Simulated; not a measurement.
K: single-point calculation

The run: single-point calculation of K (I4₁/amd, 2 atoms in the cell). Method and program: DFT PBE, scalar-relativistic, plane waves, PAW, no spin polarisation.

The structure derives from a Materials Project entry. It belongs to a series of runs on one base structure; here: as before, with the keys of group typo set back to the reference's. Figures and captions count atoms from 1; the log counts them from 0 in places.

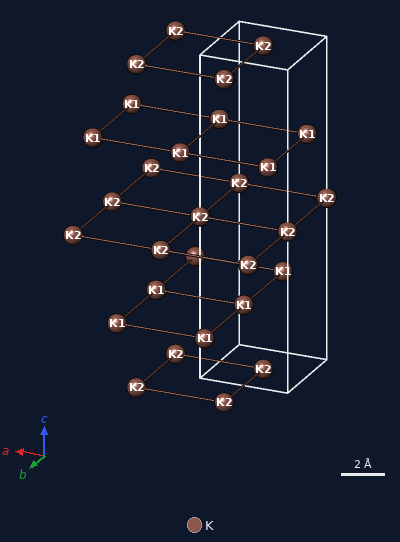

**Figure 1.** The structure as given in the input (ball-and-stick view of the cell 2 times as large as that of the calculation, set on its symmetry axes, repeated 2 × 2 × 1, seen at an oblique angle; atoms are numbered from 1 in the order of the input).

The input:
```yaml
crystal:
  lattice:
    - [-2.2793870621, 2.2793870621, 8.3055894923]
    - [2.2793870621, -2.2793870621, 8.3055894923]
    - [2.2793870621, 2.2793870621, -8.3055894923]
  atoms:
    - { symbol: K, position: [0.25, 0.75, 0.5] }
    - { symbol: K, position: [0.5, 0.5, 0.0] }
  symmetry: { detect: false }
basis:
  ecutwfc: 420
kpoints:
  mp_grid: { kspacing: 0.48 }
hamiltonian:
  xc: pbe
scf:
  occupations: { method: gaussian, width: 0.1 }
  max_iter: 91
output:
  forces: true
  stress: true
  eigenvalues: true
```

Command:
```bash
dft run input.yaml --threads 1 --pin off --max-ram 1331MiB --backend cpu --events-out ev --progress --plain --runs-dir out
```

Output:
```
basis.fft_grid_basis auto: the FFT boxes are laid along the combinations [[1, 0, 1], [0, 1, 1], [0, 0, 1]] of the cell's own vectors, 4.559, 4.559 and 8.909 Å long. The dense box has 32×32×60 points. Along the cell's own vectors, as sized, it would have 60×60×60, 3.52 times as many. Of the 16 symmetry operations that the crystal satisfies within crystal.symmetry.tolerance (time reversal apart; of a slab, those that keep its plane) the dense box along the cell's own vectors carries 16, and the one as laid loses 12 of those. basis.fft_grid_basis: typed keeps the cell's own vectors: state it where this run's energies or levels are differenced outside the engine with another run's, or held beside a run that keeps those vectors.
Engine: dft, x86_64-unknown-linux-gnu
Pseudopotentials: kind: paw
Pseudopotential: K, paw, valence charge 9, recommended cutoff 420 eV (normal), K.paw
Functional definition: PBE
  parameter kappa = 0.804
  parameter beta = 0.06672455060314922
  exchange = pbe_x(kappa = kappa, mu = beta*pi^2/3)
  correlation = pbe_c(beta = beta)
Crystal: 2 atoms, lattice volume = 172.610 Å³
Basis set: ecut = 420 eV, 3371 PW (Γ), FFT grids on a1+a3, a2+a3, a3, exchange–correlation on 64×64×120 points (8 copies of the dense FFT grid, shifted against one another)
Bands: 13, of which v1, the nominal top of the filled ones, is band 9 counted from 1 (8 counted from 0)
Symmetry: 1 space group operations
k-points: 63 of 125 (time reversal used)
Non-local potential: K, projectors of the file, l = 0: 3, l = 1: 2, l = 2: 2
PAW form: soft (Blöchl's): semilocal exchange-correlation on the pseudo side does not see the compensation charge
PAW one-centre angular grid: K, 110 points (default); XC on 64 Gauss nodes
Initial density: superposition of atomic densities (neutral atoms: chi_scale 0, normalization atom), corrected by the library's trained network
Initial wavefunctions: pseudopotential atomic-orbital guess
Functional: x = pbe(κ = 0.804, μ = 0.2195149727645171), c = pbe(β = 0.06672455060314922)
SCF iter   1: F=—  HF=-3075.440499 eV  |F-HF|=—  |Δ(HF+E_count)|=         —  Δρ=5.48e-4  dr2=1.11e-3  ethr=1.77e-3  ⟨swp⟩=6.1  Hψ=5528  notcnv=0
preconditioner: auto → Resta (q_TF=auto, 1.872 Å⁻¹)  ε∞=3.7  [insulator: Δε(μ)=0.286 eV  Ē_g=2.421 eV  σ=0.100 eV  W_gap=0.76  n_scr=20 (ndim 8)  ℏωp=4.0 eV  f_vac=0.000  D(μ)=1.45/eV (n_scr^D=2)  ε∞_Penn≈3.7]
SCF iter   2: F=—  HF=-3075.440561 eV  |F-HF|=—  |Δ(HF+E_count)|=   6.20e-5  Δρ=3.56e-4  dr2=5.75e-4  ethr=6.17e-6  ⟨swp⟩=1.8  Hψ=1479  notcnv=0
SCF iter   3: F=—  HF=-3075.441059 eV  |F-HF|=—  |Δ(HF+E_count)|=   4.98e-4  Δρ=1.45e-4  dr2=6.15e-5  ethr=3.19e-6  ⟨swp⟩=2.8  Hψ=1390  notcnv=0
SCF iter   4: F=—  HF=-3075.441076 eV  |F-HF|=—  |Δ(HF+E_count)|=   1.73e-5  Δρ=6.53e-5  dr2=1.22e-5  ethr=3.42e-7  ⟨swp⟩=1.8  Hψ=983  notcnv=0
SCF iter   5: F=—  HF=-3075.441080 eV  |F-HF|=—  |Δ(HF+E_count)|=   3.93e-6  Δρ=2.80e-5  dr2=8.95e-7  ethr=6.78e-8  ⟨swp⟩=2.1  Hψ=1353  notcnv=0
SCF iter   6: F=-3075.441080 eV  HF=-3075.441080 eV  |F-HF|=3.38e-9  |Δ(HF+E_count)|=   1.34e-7  Δρ=3.30e-6  dr2=1.56e-8  ethr=5.56e-10  ⟨swp⟩=3.3  Hψ=3805  notcnv=0
SCF 1 converged in 6 iterations: F = -3075.441080 eV  dr2 = 1.56e-8
  greatest PAW one-centre occupation: 0.988 electrons in one spin orbital (limit 2), on the K atom at site 1 (counted from 0), in its partial waves of l = 0
SCF converged after 6 iterations
Free energy (F): -3075.441080 eV
Harris-Foulkes:  -3075.441080 eV  (|F-HF|=3.38e-9)
Internal energy: -3075.433806 eV  (E = F + TS)
E sigma→0 (E₀):  -3075.437443 eV
Entropy (-TS):   -0.007274 eV (-3.637 meV/atom)
Fermi energy:    1.203308 eV
--- Per-component energies (eV) ---
  E_band       = -298.999632
  E_kinetic    = 503.765762
  E_local      = -1594.640288  (includes V_loc(G=0)·N_el)
  E_nonlocal   = 25.810701
  E_hartree    = 574.681089
  E_xc         = -267.119617
  E_vxc        = -325.554248  (∫ρ·V_xc dr)
  E_paw        = -1563.655913  (= ΣΔE_a)
  E_vpaw       = -57.741724  (= ΣTr[D̂ρ^β])
  E_aug_tail   = -0.000007  (compensation charges beyond the density's cutoff)
  E_ewald      = -754.275533
  E_smearing   = -0.007274  (= −TS)
  E_closure    = -0.000000  (closes the sum)
  Σ components = -3075.441080   (vs F -3075.441080, Δ=0.00e0)
--- Forces (eV/Å), atoms counted from 1 ---
  atom   1  K     -0.00000008     0.00000025    -0.00001110
  atom   2  K     -0.00000010    -0.00000017     0.00001132
  max |Σ_I F_I| component: 2.24e-7 eV/Å
--- Stress (GPa, compression-positive) ---
       -0.181428      -0.000001       0.000001
       -0.000001      -0.181437       0.000001
        0.000001       0.000001      -0.496023
  P = ⅓ Tr σ = -0.2863 GPa (-2.863 kbar)
--- Band table (eV; the first three rows and the last of 63) ---
  k-point 0: bands = ["-31.1354", "-31.1332", "-14.6351", "-14.5920", "-14.5920", "-14.5895", "-14.5895", "-14.5876", "-0.7693", "1.3861", "1.5692", "4.2764", "4.2800"]
  k-point 1: bands = ["-31.1339", "-31.1321", "-14.6285", "-14.6078", "-14.6065", "-14.6052", "-14.6026", "-14.5874", "-0.1290", "1.9614", "2.0540", "3.9031", "3.9268"]
  k-point 2: bands = ["-31.1313", "-31.1306", "-14.6320", "-14.6311", "-14.6285", "-14.6284", "-14.6059", "-14.5933", "1.6045", "2.8262", "3.0314", "3.1540", "3.5473"]
  k-point 62: bands = ["-31.1326", "-31.1314", "-14.6345", "-14.6321", "-14.6161", "-14.6058", "-14.6002", "-14.5908", "0.7951", "2.3087", "2.4762", "2.7330", "3.2281"]
```

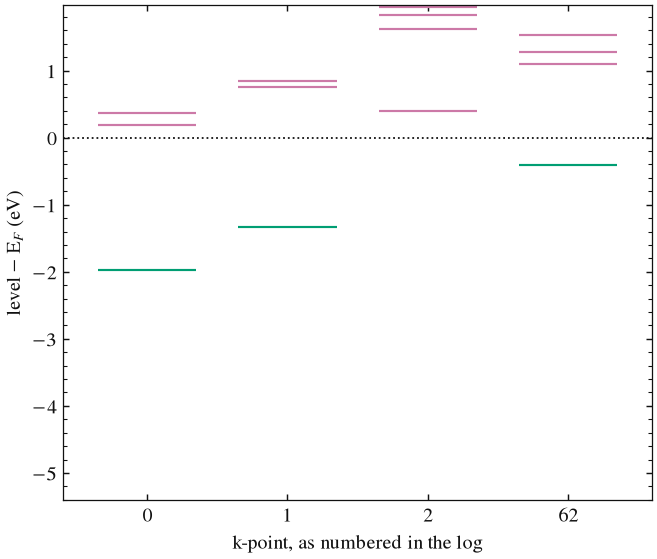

**Figure 2.** Kohn–Sham levels near the Fermi level (dotted) at the few k-points that the log prints; levels within 0.02 eV of each other stand side by side. The system is metallic on the full mesh.

Key numbers:

- outcome: converged
- space group (tolerance 0.01 Å): I4₁/amd (141)
- electrons treated: 18
- free energy: −3075.4411 eV
- Fermi energy: 1.203 eV
- gap on the k-point mesh: none (metallic)
- pressure: −0.29 GPa
- largest force (length of the vector): under 0.001 eV/Å
- hardware: 1 thread of an x86-64 CPU, shared host
- wall time: 23 s
- peak memory: 0.47 GiB
